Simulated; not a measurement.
# CrSe2: parallel and opposed starts, part 2 of 2

Does CrSe2 prefer parallel or opposed moments?

Plane-wave spin-polarised DFT; first run at PBE with U = 3.5 eV on Cr d; each input names its own settings.

So far, largest site moment (μB): step 2 (start 1: ferro +) 2.97; step 3 (order 2, typed as antiferro q=(0,1/2,1/2) +−) 2.89.

## Step 4: Run 3 (antiferro q=(0,1/2,0) +−)

Level of this step: PBE with U = 3.5 eV on Cr d; plane-wave spin-polarised DFT, collinear, default PAW files, self-consistent single point.

A self-consistent run from these starting moments shows which magnetic state they lead to.

This order needs a doubled cell of 6 atoms.

This run holds the same structure in another cell (c 6.766 → 5.773 Å, α 58.6 → 90.0°, β 105.1 → 90.0°).

Contents of input.yaml:

```yaml
crystal:
  lattice:
    - [3.5280658036, 0.0, 0.0]
    - [-3.5280658036, 6.1107892242, 0.0]
    - [0.0, 0.0, 5.7730268628]
  atoms:
    - { symbol: Cr, position: [0.0, 0.0, 0.0], spin: 3.0 }
    - { symbol: Cr, position: [0.0, 0.5, 0.0], spin: -3.0 }
    - { symbol: Se, position: [0.66666667, 0.166666665, 0.75285101] }
    - { symbol: Se, position: [0.66666667, 0.666666665, 0.75285101] }
    - { symbol: Se, position: [0.33333333, 0.333333335, 0.24714899] }
    - { symbol: Se, position: [0.33333333, 0.833333335, 0.24714899] }
magnetization:
  spin_polarized: true
kpoints:
  mp_grid: { grid: [8, 4, 4] }
hamiltonian:
  xc: pbe
  hubbard: { sites: [{ species: Cr, l: d, u_eff: 3.5 }] }
scf:
  occupations: { method: fermi_dirac, width: 0.02 }
  lower_state_search: "off"
checkpoint:
  write: ground.run
  compress: false
  write_wavefunctions: false
  write_every: 100000
```

Run with:

```sh
dft run input.yaml --threads 2 --pin off --max-ram 5120MiB --backend cpu --events-out ev --progress --plain --runs-dir out
```

Numbers of over 12 decimals in the logs are rounded to 6 here.

What it wrote:

```text
[...]
Crystal: 6 atoms, lattice volume = 124.462 Å³
Basis set: ecut = 420 eV, 2457 PW (Γ)
Bands: 59, of which v1, the nominal top of the filled ones, is band 46 counted from 1 (45 counted from 0)
Symmetry: 4 space group operations
[...]
k-points: 46 of 128
[...]
Starting moments: Σ|m| = 6 μB on 2 of 6 sites
[...]
Per-site moments (μB) at R_I (Å): [(2.894935, 1.025860), (-2.894935, 1.025860), (-0.059591, 1.025860), (0.059591, 1.025860), (0.059591, 1.025860), (-0.059591, 1.025860)]
Free energy (F): -28629.592357 eV
[...]
Internal energy: -28629.586036 eV  (E = F + TS)
E sigma→0 (E₀):  -28629.589196 eV
Entropy (-TS):   -0.006321 eV (-1.054 meV/atom)
Fermi energy:    9.427781 eV
[...]
Occupation matrices written to <dir>
[key lines of the parts left out:]
SCF converged after 13 iterations
Magnetization: 0.0000 μB (46.0000 up, 46.0000 down)
```

Wall time 3.8 s (2 threads of AMD EPYC 9R45, shared host); peak memory 0.85 GiB; 7.4 s of CPU time.

Site moment by atom:

| atom | site moment (μB) |
| --- | --- |
| Cr1 | 2.89 |
| Cr2 | -2.89 |
| Se3 | -0.06 |
| Se4 | 0.06 |
| Se5 | 0.06 |
| Se6 | -0.06 |

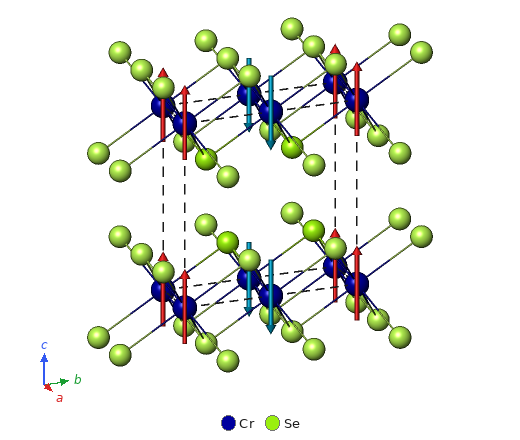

Site moment as arrows, the longest 2.89 μB. Up and down stand for the sign. Arrows give size and sign along the axis of quantisation, drawn up and down the page. The two directions have two colours. Some periodic images of atoms are drawn too.

The run ends antiferromagnetic, with moments up to 2.89 μB, 31.5 meV an atom above the first run in free energy.

## Step 5: Order 4, typed as antiferro q=(0,0,1/2) +−

A self-consistent run from these starting moments shows which magnetic state they lead to.

This order needs a doubled cell of 6 atoms.

This run holds the same structure in another cell (b 7.056 → 3.528 Å, c 5.773 → 11.546 Å).

input.yaml, the sections that differ from step 4:

```yaml
crystal:
  lattice:
    - [3.5280658036, 0.0, 0.0]
    - [-1.7640329018, 3.0553946121, 0.0]
    - [0.0, 0.0, 11.5460537256]
  atoms:
    - { symbol: Cr, position: [0.0, 0.0, 0.0], spin: 3.0 }
    - { symbol: Cr, position: [0.0, 0.0, 0.5], spin: -3.0 }
    - { symbol: Se, position: [0.66666667, 0.33333333, 0.376425505] }
    - { symbol: Se, position: [0.66666667, 0.33333333, 0.876425505] }
    - { symbol: Se, position: [0.33333333, 0.66666667, 0.123574495] }
    - { symbol: Se, position: [0.33333333, 0.66666667, 0.623574495] }
kpoints:
  mp_grid: { grid: [8, 8, 2] }
# magnetization, hamiltonian, scf, checkpoint: as in step 4
```

What it wrote:

```text
[...]
Crystal: 6 atoms, lattice volume = 124.462 Å³
Basis set: ecut = 420 eV, 2409 PW (Γ)
Bands: 59, of which v1, the nominal top of the filled ones, is band 46 counted from 1 (45 counted from 0)
Symmetry: 12 space group operations
[...]
k-points: 20 of 128
[...]
Starting moments: Σ|m| = 6 μB on 2 of 6 sites
[...]
Per-site moments (μB) at R_I (Å): [(3.005225, 1.025860), (-3.005225, 1.025860), (0.253348, 1.025860), (-0.253348, 1.025860), (-0.253348, 1.025860), (0.253348, 1.025860)]
Free energy (F): -28629.780988 eV
[...]
Internal energy: -28629.777646 eV  (E = F + TS)
E sigma→0 (E₀):  -28629.779317 eV
Entropy (-TS):   -0.003342 eV (-0.557 meV/atom)
Fermi energy:    9.446942 eV
[...]
Occupation matrices written to <dir>
[key lines of the parts left out:]
SCF converged after 13 iterations
Magnetization: 0.0000 μB (46.0000 up, 46.0000 down)
```

The job ended after 2.2 s (2 threads; peak memory 0.61 GiB; 3.9 s of CPU time).

The run ends antiferromagnetic, with moments up to 3.01 μB, 0.0688 meV an atom above the first run in free energy.

## Step 6: The states side by side

Lowest of the starts tried; no proof of the ground state. Ranking, by row:

| typed order | final state | order kept | energy over the lowest (meV an atom) | energy (meV a magnetic atom) | largest moment (μB) | net moment (μB a cell) | atoms |
| --- | --- | --- | --- | --- | --- | --- | --- |
| ferro + | ferromagnetic | yes | 0 | 0 | 2.967 | 2.579 | 3 |
| antiferro q=(0,0,1/2) +- | antiferromagnetic | yes | 0.069 | 0.206 | 3.005 | 0 | 6 |
| antiferro q=(0,1/2,0) +- | antiferromagnetic | yes | 31.51 | 94.52 | 2.895 | 0 | 6 |
| antiferro q=(0,1/2,1/2) +- | antiferromagnetic | yes | 32.51 | 97.54 | 2.889 | 0 | 6 |

## Step 7: Do the couplings give these energies?

Couplings from a run on the lowest state (constrained moments), the nearest shells, then any above a tenth of the largest J:

| pair | distance (Å) | mean J (meV) | range within the shell (meV) |
| --- | --- | --- | --- |
| Cr–Cr | 3.53 | 8.50 | 0 |
| Cr–Cr | 5.77 | 2.36 | 0 |
| Cr–Cr | 6.11 | 2.44 | 0 |
| Cr–Cr | 6.77 | 0.464 | 0 |
| Cr–Cr | 7.06 | 0.441 | 0 |
| Cr–Cr | 8.41 | -0.680 | 0.52 |
| Cr–Cr | 9.12 | -0.0174 | 0 |
| Cr–Cr | 9.33 | -0.666 | 0 |

With E = −Σ J e·e over ordered pairs, summed pair by pair out to 10.98 Å, the orders cost (meV a magnetic atom):

| typed order | self-consistent | from the couplings |
| --- | --- | --- |
| ferro + | 0.0 | 0.0 |
| antiferro q=(0,0,1/2) +- | 0.2 | 1.1 |
| antiferro q=(0,1/2,0) +- | 94.5 | 72.1 |
| antiferro q=(0,1/2,1/2) +- | 97.5 | 83.7 |

## Step 8: What came out

```json
{
 "lowest state found": "ferromagnetic (typed ferro +)",
 "largest site moment in that state": "2.97 μB",
 "net moment a cell in that state": "2.58 μB",
 "next state": "antiferromagnetic, 0.206 meV a magnetic atom higher"
}
```

**Reading.** Of the runs that finished, the ferromagnetic state from the start «ferro +» lies lowest, with moments up to 2.97 μB, 0.21 meV a magnetic atom below the next, an antiferromagnetic state. The two lowest states lie so close that the mesh, the functional or spin–orbit coupling could swap them. The moments on Cr change by no more than 4 % between the orders, so they keep their size. The couplings rank the orders as the self-consistent runs do; the largest miss is 22.5 meV, on an order at 94.5 meV. These are free energies at a smearing of 0.02 eV; extrapolated to zero width the step to the next state is 0.370 meV a magnetic atom.

Caveats: The k meshes of the cells are not all equivalent, which blurs small differences. Only free energies at a smearing of 0.02 eV are compared; with states at the Fermi level the differences shift at zero width. Only 4 distinct end states were reached, which is no proof of the ground state: further patterns and wavevectors are not in the ranking. The cell is a computed entry of a database, at its computed volume; whether it is the phase that this substance takes at low temperature was not checked, so the results belong to this structure alone. The program's own search for lower states was off in the run that this rests on. This state has no gap, for one spin at least. Whether the real crystal is a metal was not checked: correlation or a distortion that this level or cell lacks can open a gap in such compounds, and a U can create order in a metal.

[Logs and program files are shortened in this print: banners, set-up blocks, solver, clock and traceback lines can be left out without a mark of their own.]

[Logs are printed without paths, hosts, clocks, repeated set-up lines and the standing remarks that a program may print on its own settings, such as how far it seeks lower states.]

[Hosts, paths, dates, database ids (printed as entryN), source tags and the programs' standing remarks are cut or masked in the printed files.]

[Where a cell is said to come from a database of computed structures, the database is the Materials Project.]
